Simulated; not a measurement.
# Single-point calculation, with input and output: C

System: C (12 atoms in the cell).
Method: DFT PBEsol+D3(BJ), scalar-relativistic, plane waves, PAW, PAW set soft_1, no spin polarisation.

The structure derives from an entry of the Crystallography Open Database.

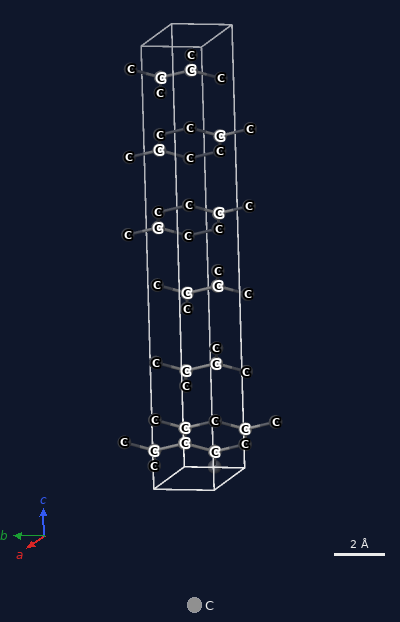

*The structure (ball-and-stick view of the cell of the calculation, set on other vectors, seen at an oblique angle; neighbours outside the cell are drawn fainter). An atom can appear more than once, as a periodic image.*

Near neighbours in the periodic cell (some may lie outside the picture): C has 3 C at 1.42 Å.

**The input**
```yaml
crystal:
  lattice:
    - [-1.2289486572, -2.1286015142, 0.0]
    - [1.2289486572, -2.1286015142, 0.0]
    - [0.2048247762, -2.4833684332, 20.4193683166]
  atoms:
    - { symbol: C, position: [0.5429831071, 0.3906441428, 0.9140337857] }
    - { symbol: C, position: [0.2096497738, 0.1684219206, 0.2473671191] }
    - { symbol: C, position: [0.3763164405, 0.2795330317, 0.5807004524] }
    - { symbol: C, position: [0.6237168929, 0.4982891905, 0.7525662143] }
    - { symbol: C, position: [0.2903835595, 0.2760669683, 0.0858995476] }
    - { symbol: C, position: [0.4570502262, 0.3871780794, 0.4192328809] }
    - { symbol: C, position: [0.9570630161, 0.9427506882, 0.0858739677] }
    - { symbol: C, position: [0.1237296828, 0.0538617993, 0.4192073011] }
    - { symbol: C, position: [0.2903963495, 0.1649729104, 0.7525406344] }
    - { symbol: C, position: [0.7096369839, 0.6128493118, 0.5807260323] }
    - { symbol: C, position: [-0.1236963495, -0.2760395771, 0.9140593656] }
    - { symbol: C, position: [0.5429703172, 0.5017382007, 0.2473926989] }
basis:
  ecutwfc: 520.0
kpoints:
  mp_grid: { grid: [15, 15, 2] }
hamiltonian:
  xc: pbesol
  pseudopotentials: { kind: paw, paw: { folder: soft_1 } }
  dispersion: d3bj
scf:
  occupations: { method: gaussian, width: 0.03 }
output:
  forces: true
  stress: true
  eigenvalues: true
```

Hardware: 2 threads of Arm Neoverse N1, 98 GiB of memory available, shared host.

Command:
```bash
dft run input.yaml --threads 2 --pin off --max-ram 4096MiB --backend cpu --events-out ev --progress --plain --runs-dir out
```

**The program's output**
```
Warning: [file] the record states the generating functional pbe (its physics header spells it `PBE`), which answers neither for hamiltonian.xc's functional nor for the pbesol family's — results may be inconsistent (PPs are generated against a specific XC)
Engine: dft, aarch64-unknown-linux-gnu
Pseudopotentials: kind: paw
Pseudopotential: C, paw, valence charge 4, recommended cutoff 420 eV (normal), [file]
Functional definition: PBEsol
  exchange = pbesol_x
  correlation = pbesol_c
Crystal: 12 atoms, lattice volume = 106.832 Å³
Basis set: ecut = 520 eV, 2893 PW (Γ), exchange–correlation on 40×40×320 points (8 copies of the dense FFT grid, shifted against one another)
Bands: 36, of which v1, the nominal top of the filled ones, is band 24 counted from 1 (23 counted from 0)
Symmetry: 2 space group operations
Space group: P-1 (ITA 2), of the structure as read, at distance tolerance 4.7e-5 Å
k-points: 226 of 450
Non-local potential: C, projectors of the file, l = 0: 2, l = 1: 2, l = 2: 1
PAW form: soft (Blöchl's): semilocal exchange-correlation on the pseudo side does not see the compensation charge
PAW frozen core: C, regenerated for the run's functional, and the local potential with it (the file was generated under x = pbe(κ = 0.804, μ = 0.2195149727645171), c = pbe(β = 0.06672455060314922))
PAW one-centre angular grid: C, 110 points (default); XC on 64 Gauss nodes
Initial density: superposition of atomic densities (chi_scale 0.1, normalization cell)
Initial wavefunctions: pseudopotential atomic-orbital guess
Functional: x = pbesol(κ = 0.804, μ = 0.12345679012345678), c = pbesol(β = 0.046)
SCF iter   1: F=—  HF=-2968.012964 eV  |F-HF|=—  |Δ(HF+E_count)|=         —  Δρ=1.27e-1  dr2=1.48e1  ethr=3.10e-3  ⟨swp⟩=7.9  Hψ=40354  notcnv=0  defer=11
preconditioner: auto → none  [insulator: Δε(μ)=0.086 eV  Ē_g=16.396 eV  σ=0.030 eV  W_gap=0.96  n_scr=14 (ndim 8)  ℏωp=24.9 eV  f_vac=0.000  D(μ)=0.09/eV (n_scr^D=2)  ε∞_Penn≈3.3]
SCF iter   2: F=—  HF=-2962.184745 eV  |F-HF|=—  |Δ(HF+E_count)|=    5.83e0  Δρ=4.84e-2  dr2=1.70e0  ethr=3.10e-3  ⟨swp⟩=3.0  Hψ=18097  notcnv=0  defer=1225
SCF iter   3: F=—  HF=-2961.572976 eV  |F-HF|=—  |Δ(HF+E_count)|=   6.12e-1  Δρ=6.18e-3  dr2=1.29e-2  ethr=3.10e-3  ⟨swp⟩=2.1  Hψ=15370  notcnv=0  defer=1307
SCF iter   4: F=—  HF=-2961.576108 eV  |F-HF|=—  |Δ(HF+E_count)|=   3.13e-3  Δρ=4.10e-4  dr2=6.67e-4  ethr=2.69e-5  ⟨swp⟩=2.5  Hψ=13987  notcnv=0  defer=857
automatic band count: iteration 4 solves 34 bands in place of 36: the levels show a gap, and the empty bands left out lie too high to hold charge; the band table lists the bands solved (type scf.n_extra_bands for more)
SCF iter   5: F=—  HF=-2961.575959 eV  |F-HF|=—  |Δ(HF+E_count)|=   1.49e-4  Δρ=1.98e-4  dr2=1.44e-4  ethr=1.39e-6  ⟨swp⟩=2.6  Hψ=12730  notcnv=0  defer=856
SCF iter   6: F=—  HF=-2961.575929 eV  |F-HF|=—  |Δ(HF+E_count)|=   2.97e-5  Δρ=7.44e-5  dr2=4.68e-6  ethr=3.00e-7  ⟨swp⟩=2.3  Hψ=9992  notcnv=0  defer=856
SCF iter   7: F=—  HF=-2961.575931 eV  |F-HF|=—  |Δ(HF+E_count)|=   1.99e-6  Δρ=1.89e-5  dr2=1.45e-6  ethr=9.75e-9  ⟨swp⟩=2.4  Hψ=12931  notcnv=0  defer=856
SCF iter   8: F=-2961.575931 eV  HF=-2961.575931 eV  |F-HF|=5.76e-9  |Δ(HF+E_count)|=   2.92e-7  Δρ=2.52e-6  dr2=7.35e-9  ethr=2.08e-10  ⟨swp⟩=15.9  Hψ=48879  notcnv=0
the search or the solves at the SCF's close seem to have found levels that the self-consistency loop had missed (the run counts 1). By its estimate they hold under 1e-12 electrons; where the run keeps them, the occupations were computed again with them
SCF 1 converged in 8 iterations: F = -2961.575931 eV  dr2 = 7.35e-9
  greatest PAW one-centre occupation: 0.673 electrons in one spin orbital (limit 2), on the C atom at site 4 (counted from 0), in its partial waves of l = 0
SCF converged after 8 iterations
Free energy (F): -2961.575931 eV
Harris-Foulkes:  -2961.575931 eV  (|F-HF|=5.76e-9)
Internal energy: -2961.575925 eV  (E = F + TS)
E sigma→0 (E₀):  -2961.575928 eV
Entropy (-TS):   -0.000006 eV (-0.001 meV/atom)
Fermi energy:    6.822434 eV
--- Per-component energies (eV) ---
  E_band       = -110.938537
  E_kinetic    = 1062.023698
  E_local      = -1817.697532  (includes V_loc(G=0)·N_el)
  E_nonlocal   = 283.068344
  E_hartree    = 574.347954
  E_xc         = -559.100733
  E_vxc        = -691.230783  (∫ρ·V_xc dr)
  E_paw        = -1154.792151  (= ΣΔE_a)
  E_vpaw       = -95.797821  (= ΣTr[D̂ρ^β])
  E_aug_tail   = -0.000005  (compensation charges beyond the density's cutoff)
  E_ewald      = -1348.374842
  E_disp       = -1.303863  (pairwise vdW)
  E_core_change = 0.253206  (= ΣΔE_core)
  E_smearing   = -0.000006  (= −TS)
  E_closure    = 0.000000  (closes the sum)
  Σ components = -2961.575931   (vs F -2961.575931, Δ=0.00e0)
--- Forces (eV/Å), atoms counted from 1 ---
  atom   1  C      0.00184801     0.00270121     0.02572246
  atom   2  C     -0.00035892     0.00032806     0.00041933
  atom   3  C      0.00068701    -0.00024463     0.00188915
  atom   4  C      0.00035892    -0.00032806    -0.00041933
  atom   5  C     -0.00184801    -0.00270121    -0.02572246
  atom   6  C     -0.00068701     0.00024463    -0.00188915
  atom   7  C     -0.00307858     0.00016183    -0.02318074
  atom   8  C      0.00069256    -0.00024558    -0.00193622
  atom   9  C     -0.00021034    -0.00004393    -0.00262528
  atom  10  C     -0.00069256     0.00024558     0.00193622
  atom  11  C      0.00307858    -0.00016183     0.02318074
  atom  12  C      0.00021034     0.00004393     0.00262528
  max |Σ_I F_I| component: 8.67e-19 eV/Å
--- Stress (GPa, compression-positive) ---
        0.093727       0.007623      -0.028086
        0.007623       0.052170      -0.007745
       -0.028086      -0.007745      -0.331861
  P = ⅓ Tr σ = -0.0620 GPa (-0.620 kbar)
--- Band table (eV; the first three rows and the last of 226) ---
  k-point 0: bands = ["-12.8506", "-12.7892", "-12.7876", "-12.6350", "-12.6340", "-12.5658", "-1.7607", "-1.3670", "-1.3636", "-0.3990", "-0.3988", "0.1347", "3.8499", "3.8503", "3.8535", "3.8543", "3.8577", "3.8598", "3.8646", "3.8665", "3.8672", "3.8688", "3.8706", "3.8725", "10.7404", "11.9592", "11.9604", "14.8534", "14.8535", "15.1920", "15.1937", "15.2029", "15.2058", "15.2116"]
  k-point 1: bands = ["-12.8350", "-12.8324", "-12.7466", "-12.6785", "-12.5861", "-12.5837", "-1.6587", "-1.6540", "-1.0482", "-0.7599", "-0.0179", "-0.0159", "3.8502", "3.8504", "3.8526", "3.8537", "3.8594", "3.8609", "3.8624", "3.8653", "3.8681", "3.8701", "3.8708", "3.8717", "11.0646", "11.0663", "13.0098", "13.6062", "15.1934", "15.1943", "15.1988", "15.2039", "15.2186", "15.2239"]
  k-point 2: bands = ["-12.7439", "-12.6871", "-12.6774", "-12.5345", "-12.5242", "-12.4613", "-1.6297", "-1.2683", "-1.2039", "-0.3134", "-0.2350", "0.2559", "3.4201", "3.4246", "3.4312", "3.4403", "3.4460", "3.4497", "3.6214", "3.6256", "3.6308", "3.6400", "3.6435", "3.6469", "10.8725", "11.9863", "12.1838", "14.8116", "15.0541", "15.2460", "15.2547", "15.2620", "15.2921", "15.3145"]
  k-point 225: bands = ["-7.3866", "-7.3678", "-7.3329", "-7.3078", "-7.2793", "-7.2572", "-6.4322", "-6.4131", "-6.3874", "-6.3686", "-6.3430", "-6.3302", "0.0479", "0.0519", "0.0661", "0.0853", "0.0998", "0.1034", "4.1091", "4.2172", "4.4525", "4.5824", "4.7965", "4.9660", "8.0217", "8.1883", "8.4455", "8.5714", "8.8732", "8.9864", "14.5875", "14.6044", "14.7111", "14.8064"]
```

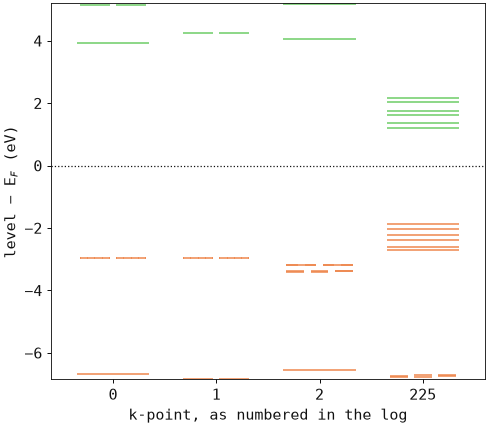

*Kohn–Sham levels near the Fermi level (dotted) at the few k-points that the log prints; levels within 0.02 eV of each other stand side by side.*

Among these points the highest filled and lowest empty levels are 3.06 eV apart; the gap on the full mesh, 0.12 eV, has an edge at a point that isn't printed.

**Key numbers**

| quantity | value |
| --- | --- |
| outcome | converged |
| space group (tolerance 0.01 Å) | P-1 (2) |
| electrons treated | 48 |
| free energy | −2961.5759 eV |
| Fermi energy | 6.822 eV |
| gap on the k-point mesh | 0.12 eV |
| pressure | −0.06 GPa |
| largest force (length of the vector) | 0.026 eV/Å |
| wall time | 97 s (CPU time 3.2 min) |
| peak memory | 0.99 GiB |

**Remarks**

Warnings of the run: the PAW datasets were made with another functional.
